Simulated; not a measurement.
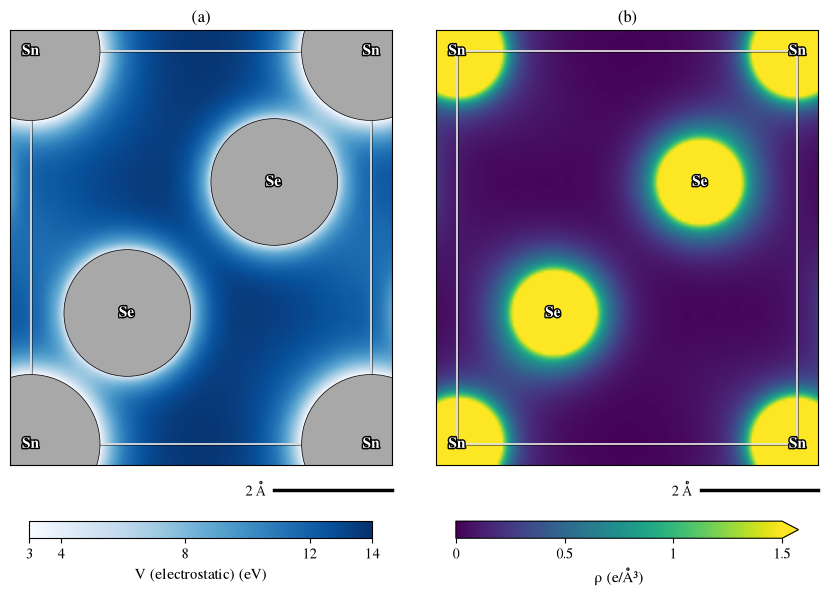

Figure. SnSe$_{2}$. (a) electrostatic potential (local pseudopotential plus Hartree) felt by an electron; (b) valence pseudo-density on the (110) plane of the conventional cell. Grey discs cover the atomic cores in the potential map.

Space group P-3m1; not relaxed (largest force 0.7 eV/Å); computed pressure about −6 GPa in this cell.

Level of theory: DFT LDA+D3(BJ), scalar-relativistic, plane waves, PAW.

Core electrons are frozen (PAW), and the valence fields are smoothed inside the atomic spheres.

Interpret the plot.

- The plane passes through Sn and Se nuclei.
- Sn–Se (2.78 Å): ρ at the midpoint is about 0.35 e/Å³.
- Between the atoms the lowest density in this plane is 0.02 e/Å³.
- Outside the cores the potential energy rises away from the atoms and is highest about 2.5 Å from the nearest atoms; its zero is arbitrary.

The LDA+D3(BJ) single point behind this (3 atoms in its input) took 30 s of wall time on one thread of Arm Neoverse N1, with a peak memory of 0.46 GiB. The host was shared with other jobs. The program was a development build.
